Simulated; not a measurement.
# Relaxation around K on the Mg site in MgF₂

K on the Mg site in MgF₂, a crystal with space group P4₂/mnm: charge state +1, in a supercell of 72 atoms. The atoms were relaxed with PBEsol.

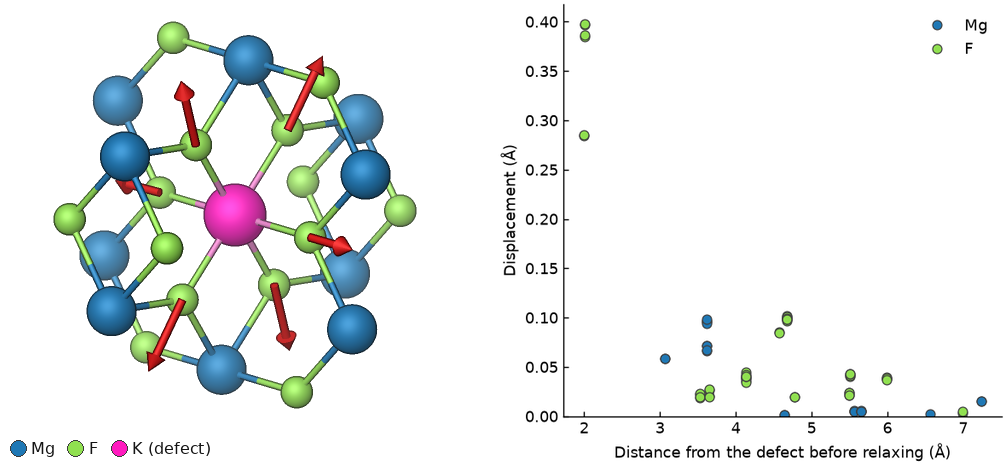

Left: the surroundings of the defect before relaxing, with arrows 4 times as long as the displacements. Right: how far each other atom moves.

The nearest neighbours of the K atom are six F. Their distance from it grows from 2.00 to 2.35 Å on average. They don't all do so alike: afterwards they lie between 2.28 and 2.39 Å away. The largest displacement of another atom is 0.40 Å; beyond 4.6 Å, half the shortest distance between a defect and its periodic image, no atom moves by more than 0.11 Å.

Measured cost: 2.7 min on 4 threads of AMD EPYC 7R13 (Zen 3), shared host (relaxation of atoms, PBEsol, KMg23F48, 72 atoms, charge +1, k-mesh 1×1×1, cutoff 420 eV).
